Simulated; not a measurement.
## Al6C: geometry relaxation (part 1 of 2)

- system: Al6C (slab, 7 atoms in the cell)
- method: DFT PBEsol, scalar-relativistic, plane waves, PAW, no spin polarisation

The structure derives from an entry of the Crystallography Open Database. The input holds or restrains some coordinates. Forces given for the steps count only the free coordinates. It belongs to a series of runs on one base structure; here: C over the place (0/6, 0/6) of the surface cell, its height relaxed. Figures and captions count atoms from 1; the log counts them from 0 in places.

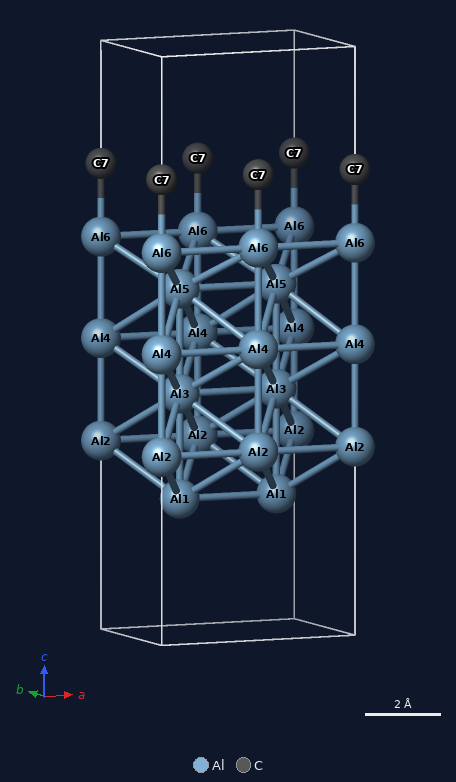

*The starting structure (ball-and-stick view of the 2 × 1 repeat of the cell, with the vacuum cut short, seen slightly off an axis; atoms are numbered from 1 in the order of the input). An atom can appear more than once, as a periodic image.*

The input:
```yaml
crystal:
  lattice:
    - [2.8394270062, 0.0, 0.0]
    - [0.0, 4.0155561815, 0.0]
    - [0.0, 0.0, 26.0985675155]
  atoms:
    - { symbol: Al, position: [0.5, 0.5, 0.3256883733] }
    - { symbol: Al, position: [0.0, 0.0, 0.3800865123] }
    - { symbol: Al, position: [0.5, 0.5, 0.4344846513] }
    - { symbol: Al, position: [0.0, 0.0, 0.4863154513] }
    - { symbol: Al, position: [0.5, 0.5, 0.5431153423] }
    - { symbol: Al, position: [0.0, 0.0, 0.5914115853] }
    - { symbol: C, position: [0.0, 0.0, 0.6672778181] }
basis:
  ecutwfc: 420
kpoints:
  mp_grid: { grid: [10, 7, 1] }
hamiltonian:
  xc: pbesol
scf:
  occupations: { method: gaussian, width: 0.1 }
output:
  forces: true
  eigenvalues: true
  write_density: true
  write_potential: true
  elf: true
  volumetric_format: npy
relax:
  adjacent_minimum: "off"
  f_tol: 0.02
  max_steps: 25
  constraints: [{ sites: [0, 1, 2, 3, 4, 5] }, { site: 6, fix: xy }]
efield:
  axis: 3
  dipole_correction: true
  ramp_width: 0.04
```

Machine: 1 thread of Intel Xeon @ 2.50GHz (Skylake/Cascade Lake), 189 GiB of memory available, shared host.

Launched with:
```bash
dft run input.yaml --threads 1 --pin off --max-ram 2560MiB --backend cpu --events-out ev --progress --plain --runs-dir out
```

What the program printed:
```
Engine: dft, x86_64-unknown-linux-gnu
Pseudopotentials: kind: paw
Pseudopotential: Al, paw, valence charge 3, recommended cutoff 420 eV (normal), Al.paw
Pseudopotential: C, paw, valence charge 4, recommended cutoff 420 eV (normal), C.paw
Functional definition: PBEsol
  exchange = pbesol_x
  correlation = pbesol_c
Crystal: 7 atoms, lattice volume = 297.573 Å³
Basis set: ecut = 420 eV, 5863 PW (Γ), exchange–correlation on 40×54×360 points (8 copies of the dense FFT grid, shifted against one another)
Bands: 18, of which v1, the nominal top of the filled ones, is band 11 counted from 1 (10 counted from 0)
Symmetry: 4 space group operations
Space group: Pmm2 (ITA 25), of the structure as read, at distance tolerance 6.7e-5 Å
k-points: 24 of 70
Non-local potential: Al, projectors of the file, l = 0: 2, l = 1: 2, l = 2: 1
Non-local potential: C, projectors of the file, l = 0: 2, l = 1: 2, l = 2: 1
PAW form: soft (Blöchl's): semilocal exchange-correlation on the pseudo side does not see the compensation charge
PAW frozen core: Al, regenerated for the run's functional, and the local potential with it (the file was generated under x = pbe(κ = 0.804, μ = 0.2195149727645171), c = pbe(β = 0.06672455060314922))
PAW frozen core: C, regenerated for the run's functional, and the local potential with it (the file was generated under x = pbe(κ = 0.804, μ = 0.2195149727645171), c = pbe(β = 0.06672455060314922))
PAW one-centre angular grid: Al, 110 points (default); XC on 64 Gauss nodes
PAW one-centre angular grid: C, 110 points (default); XC on 64 Gauss nodes
Initial density: superposition of atomic densities (neutral atoms: chi_scale 0, normalization atom), corrected by the library's trained network
Initial wavefunctions: pseudopotential atomic-orbital guess
Functional: x = pbesol(κ = 0.804, μ = 0.12345679012345678), c = pbesol(β = 0.046)
SCF iter   1: F=—  HF=-3386.979058 eV  |F-HF|=—  |Δ(HF+E_count)|=         —  Δρ=1.93e-2  dr2=1.51e1  ethr=1.77e-3  p=-0.235 e·Å  D=-1.43e-1 V/Å  ΔV_dip=3.74 eV  dr2_dipole=6.60e0  V_vac-E_F(+/−)=7.56/3.83 eV  ⟨swp⟩=9.2  Hψ=3357  notcnv=0
efield: sawtooth ramp at fractional position 0.9765 (placed from the atoms, in the widest stretch of the axis that holds none; the zero of the levels goes with the place), width 0.0400; the density the first Hamiltonian is built on has a dipole p = -0.235 e·Å; the dipole correction subtracts the counter field D = -1.43e-1 V/Å, which shifts the + side's vacuum level by +3.74 eV against the − side's; the planar-averaged density in the ramp window peaks in size at 1.6e-5 e/Å³
preconditioner: auto → LDOS  [metal: Δε(μ)=0.013 eV  Ē_g=6.272 eV  σ=0.100 eV  W_gap=0.07  n_scr=28 (ndim 8)  ℏωp=10.1 eV  f_vac=0.512  D(μ)=5.62/eV (n_scr^D=32)  β→1.0]
SCF iter   2: F=—  HF=-3386.729278 eV  |F-HF|=—  |Δ(HF+E_count)|=   2.50e-1  Δρ=1.07e-2  dr2=4.90e-1  ethr=1.77e-3  p=-0.212 e·Å  D=-1.29e-1 V/Å  ΔV_dip=3.36 eV  dr2_dipole=5.29e-3  V_vac-E_F(+/−)=7.41/4.05 eV  ⟨swp⟩=2.5  Hψ=1008  notcnv=0  defer=31
SCF iter   3: F=—  HF=-3386.662582 eV  |F-HF|=—  |Δ(HF+E_count)|=   6.67e-2  Δρ=1.88e-3  dr2=2.75e-2  ethr=1.77e-3  p=-0.205 e·Å  D=-1.25e-1 V/Å  ΔV_dip=3.25 eV  dr2_dipole=1.35e-2  V_vac-E_F(+/−)=7.34/4.08 eV  ⟨swp⟩=2.6  Hψ=707  notcnv=0  defer=28
SCF iter   4: F=—  HF=-3386.665592 eV  |F-HF|=—  |Δ(HF+E_count)|=   3.01e-3  Δρ=8.41e-4  dr2=5.22e-3  ethr=1.25e-4  p=-0.200 e·Å  D=-1.22e-1 V/Å  ΔV_dip=3.17 eV  dr2_dipole=2.33e-3  V_vac-E_F(+/−)=7.31/4.13 eV  ⟨swp⟩=2.1  Hψ=625  notcnv=0  defer=30
SCF iter   5: F=—  HF=-3386.665682 eV  |F-HF|=—  |Δ(HF+E_count)|=   8.97e-5  Δρ=3.22e-4  dr2=9.04e-4  ethr=2.37e-5  p=-0.196 e·Å  D=-1.19e-1 V/Å  ΔV_dip=3.11 eV  dr2_dipole=5.87e-5  V_vac-E_F(+/−)=7.27/4.16 eV  ⟨swp⟩=1.4  Hψ=489  notcnv=0  defer=28
SCF iter   6: F=—  HF=-3386.665663 eV  |F-HF|=—  |Δ(HF+E_count)|=   1.88e-5  Δρ=1.21e-4  dr2=1.04e-4  ethr=4.11e-6  p=-0.193 e·Å  D=-1.17e-1 V/Å  ΔV_dip=3.06 eV  dr2_dipole=5.25e-7  V_vac-E_F(+/−)=7.24/4.18 eV  ⟨swp⟩=2.7  Hψ=656  notcnv=0  defer=28
SCF iter   7: F=—  HF=-3386.665677 eV  |F-HF|=—  |Δ(HF+E_count)|=   1.40e-5  Δρ=3.42e-5  dr2=1.81e-5  ethr=4.72e-7  p=-0.192 e·Å  D=-1.17e-1 V/Å  ΔV_dip=3.05 eV  dr2_dipole=2.70e-7  V_vac-E_F(+/−)=7.23/4.18 eV  ⟨swp⟩=2.2  Hψ=587  notcnv=0  defer=28
iter 8 did not close the SCF: its close was put off until two iterations running show no level that it waits for move by more than its bar (scf_convergence_deferred on its scf_iter line)
SCF iter   8: F=-3386.665675 eV  HF=-3386.665676 eV  |F-HF|=9.55e-7  |Δ(HF+E_count)|=   3.64e-7  Δρ=1.08e-5  dr2=1.79e-6  ethr=4.55e-8  p=-0.192 e·Å  D=-1.17e-1 V/Å  ΔV_dip=3.04 eV  dr2_dipole=7.39e-8  V_vac-E_F(+/−)=7.23/4.19 eV  ⟨swp⟩=20.8  Hψ=4639  notcnv=0
SCF iter   9: F=-3386.665677 eV  HF=-3386.665677 eV  |F-HF|=3.65e-8  |Δ(HF+E_count)|=   4.43e-7  Δρ=3.11e-6  dr2=9.59e-8  ethr=8.14e-9  p=-0.192 e·Å  D=-1.17e-1 V/Å  ΔV_dip=3.04 eV  dr2_dipole=2.23e-10  V_vac-E_F(+/−)=7.23/4.19 eV  ⟨swp⟩=11.6  Hψ=3487  notcnv=0
SCF 1 converged in 9 iterations: F = -3386.665677 eV  dr2 = 9.59e-8
  greatest PAW one-centre occupation: 0.748 electrons in one spin orbital (limit 2), on the C atom at site 6 (counted from 0), in its partial waves of l = 0
relax step   1: F+E_penalty+E_count = -3386.66567681 eV  Δ(F+E_penalty+E_count) = +0.000e0 eV  max|allowed force component| = 4.409e-2 eV/Å  Δτ_max = 0.0000 Å  (9 SCF iters, dr2 threshold 1.00e-5 eV, accepted)
Initial density: handed on by an earlier stage of this run
Initial wavefunctions: those handed on with the density
iter 1 solved again at ethr=4.42e-6 eV; its pass at ethr=3.10e-3 eV (dr2=9.72e-4 eV) is discarded
SCF iter   1: F=—  HF=-3386.665685 eV  |F-HF|=—  |Δ(HF+E_count)|=         —  Δρ=1.93e-4  dr2=9.70e-4  ethr=4.42e-6  p=-0.192 e·Å  D=-1.17e-1 V/Å  ΔV_dip=3.04 eV  dr2_dipole=4.08e-4  V_vac-E_F(+/−)=7.23/4.19 eV  ⟨swp⟩=1.0  Hψ=1440  notcnv=0
efield: sawtooth ramp at fractional position 0.9765 (handed on by an earlier solve), width 0.0400; the density the first Hamiltonian is built on has a dipole p = -0.192 e·Å; the dipole correction subtracts the counter field D = -1.17e-1 V/Å, which shifts the + side's vacuum level by +3.04 eV against the − side's; the planar-averaged density in the ramp window peaks in size at 1.5e-7 e/Å³
preconditioner: auto → LDOS  [metal: Δε(μ)=0.027 eV  Ē_g=6.213 eV  σ=0.100 eV  W_gap=0.15  n_scr=28 (ndim 8)  ℏωp=10.1 eV  f_vac=0.508  D(μ)=6.94/eV (n_scr^D=38)  β→1.0]
SCF iter   2: F=—  HF=-3386.665665 eV  |F-HF|=—  |Δ(HF+E_count)|=   2.08e-5  Δρ=4.79e-5  dr2=7.72e-5  ethr=4.41e-6  p=-0.192 e·Å  D=-1.17e-1 V/Å  ΔV_dip=3.04 eV  dr2_dipole=3.86e-5  V_vac-E_F(+/−)=7.23/4.19 eV  ⟨swp⟩=1.0  Hψ=395  notcnv=0
SCF iter   3: F=—  HF=-3386.665743 eV  |F-HF|=—  |Δ(HF+E_count)|=   7.84e-5  Δρ=2.52e-5  dr2=1.45e-5  ethr=3.51e-7  p=-0.192 e·Å  D=-1.17e-1 V/Å  ΔV_dip=3.04 eV  dr2_dipole=5.36e-6  V_vac-E_F(+/−)=7.23/4.19 eV  ⟨swp⟩=1.5  Hψ=412  notcnv=0
SCF iter   4: F=—  HF=-3386.665743 eV  |F-HF|=—  |Δ(HF+E_count)|=   5.05e-7  Δρ=5.46e-6  dr2=2.05e-7  ethr=6.60e-8  p=-0.192 e·Å  D=-1.17e-1 V/Å  ΔV_dip=3.04 eV  dr2_dipole=6.57e-8  V_vac-E_F(+/−)=7.23/4.19 eV  ⟨swp⟩=2.0  Hψ=543  notcnv=0
SCF iter   5: F=-3386.665743 eV  HF=-3386.665743 eV  |F-HF|=8.32e-10  |Δ(HF+E_count)|=   8.91e-8  Δρ=2.58e-6  dr2=4.14e-8  ethr=4.55e-10  p=-0.192 e·Å  D=-1.17e-1 V/Å  ΔV_dip=3.04 eV  dr2_dipole=1.30e-8  V_vac-E_F(+/−)=7.23/4.19 eV  ⟨swp⟩=13.8  Hψ=3621  notcnv=0
SCF 2 converged in 5 iterations: F = -3386.665743 eV  dr2 = 4.14e-8
relax step   2: F+E_penalty+E_count = -3386.66574269 eV  Δ(F+E_penalty+E_count) = -6.588e-5 eV  max|allowed force component| = 2.207e-2 eV/Å  Δτ_max = 0.0020 Å  (5 SCF iters, accepted)
SCF iter   1: F=—  HF=-3386.665709 eV  |F-HF|=—  |Δ(HF+E_count)|=         —  Δρ=1.96e-4  dr2=9.91e-4  ethr=4.39e-5  p=-0.192 e·Å  D=-1.17e-1 V/Å  ΔV_dip=3.04 eV  dr2_dipole=4.12e-4  V_vac-E_F(+/−)=7.23/4.19 eV  ⟨swp⟩=1.0  Hψ=816  notcnv=0
efield: sawtooth ramp at fractional position 0.9765 (handed on by an earlier solve), width 0.0400; the density the first Hamiltonian is built on has a dipole p = -0.192 e·Å; the dipole correction subtracts the counter field D = -1.17e-1 V/Å, which shifts the + side's vacuum level by +3.04 eV against the − side's; the planar-averaged density in the ramp window peaks in size at 1.4e-7 e/Å³
preconditioner: auto → LDOS  [metal: Δε(μ)=0.026 eV  Ē_g=6.214 eV  σ=0.100 eV  W_gap=0.15  n_scr=28 (ndim 8)  ℏωp=10.1 eV  f_vac=0.508  D(μ)=6.94/eV (n_scr^D=38)  β→1.0]
SCF iter   2: F=—  HF=-3386.665687 eV  |F-HF|=—  |Δ(HF+E_count)|=   2.26e-5  Δρ=4.78e-5  dr2=7.93e-5  ethr=4.51e-6  p=-0.192 e·Å  D=-1.17e-1 V/Å  ΔV_dip=3.05 eV  dr2_dipole=3.94e-5  V_vac-E_F(+/−)=7.23/4.19 eV  ⟨swp⟩=1.0  Hψ=624  notcnv=0
SCF iter   3: F=—  HF=-3386.665765 eV  |F-HF|=—  |Δ(HF+E_count)|=   7.78e-5  Δρ=2.67e-5  dr2=1.51e-5  ethr=3.60e-7  p=-0.192 e·Å  D=-1.17e-1 V/Å  ΔV_dip=3.05 eV  dr2_dipole=5.45e-6  V_vac-E_F(+/−)=7.23/4.19 eV  ⟨swp⟩=1.0  Hψ=395  notcnv=0
SCF iter   4: F=—  HF=-3386.665764 eV  |F-HF|=—  |Δ(HF+E_count)|=   5.43e-7  Δρ=5.36e-6  dr2=2.11e-7  ethr=6.87e-8  p=-0.192 e·Å  D=-1.17e-1 V/Å  ΔV_dip=3.05 eV  dr2_dipole=7.07e-8  V_vac-E_F(+/−)=7.23/4.18 eV  ⟨swp⟩=2.2  Hψ=564  notcnv=0
SCF iter   5: F=-3386.665764 eV  HF=-3386.665764 eV  |F-HF|=1.25e-8  |Δ(HF+E_count)|=   9.70e-8  Δρ=2.54e-6  dr2=3.73e-8  ethr=4.55e-10  p=-0.192 e·Å  D=-1.17e-1 V/Å  ΔV_dip=3.05 eV  dr2_dipole=1.07e-8  V_vac-E_F(+/−)=7.23/4.18 eV  ⟨swp⟩=13.5  Hψ=3541  notcnv=0
SCF 3 converged in 5 iterations: F = -3386.665764 eV  dr2 = 3.73e-8
relax step   3: F+E_penalty+E_count = -3386.66576411 eV  Δ(F+E_penalty+E_count) = -2.142e-5 eV  max|allowed force component| = 3.417e-4 eV/Å  Δτ_max = 0.0020 Å  (5 SCF iters, accepted)
```

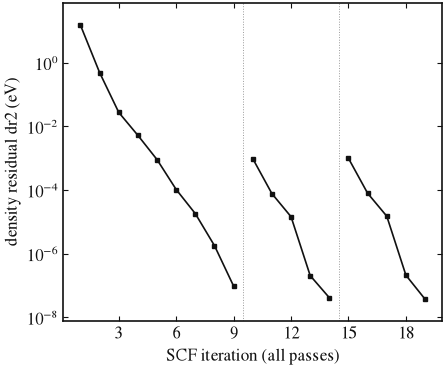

*Convergence of the self-consistent field: density residual dr2 against the SCF iteration. The dotted lines part the SCF passes of the relaxation: geometry steps, rejected trials and re-solves on a re-selected basis.*

The passes take 9, 5 and 5 iterations.

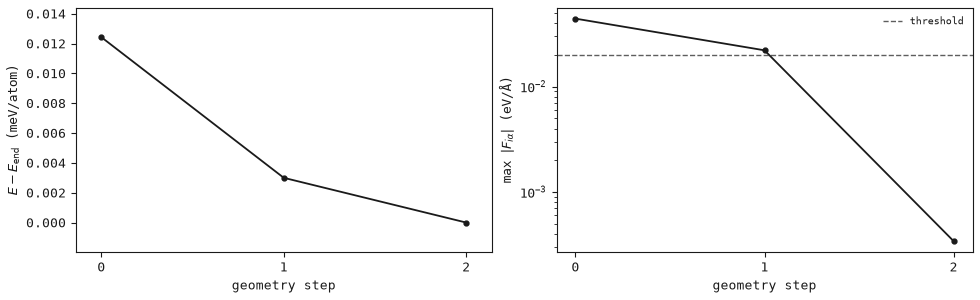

*Progress of the restrained relaxation, step by step (the first geometry is step 0 here and step 1 in the log).*

The atoms keep their places (all moves are under 0.005 Å). The lattice vectors keep their values. After 2 geometry steps the energy has fallen by next to nothing (0.0 meV per atom). The largest force component goes from 0.044 to 0.00034 eV/Å.

Timing: the PBEsol relaxation behind this (7 atoms in its input) needed 1.8 min of wall time on one thread of Intel Xeon at 2.5 GHz (Skylake/Cascade Lake). The machine was shared, and the program was a development build.
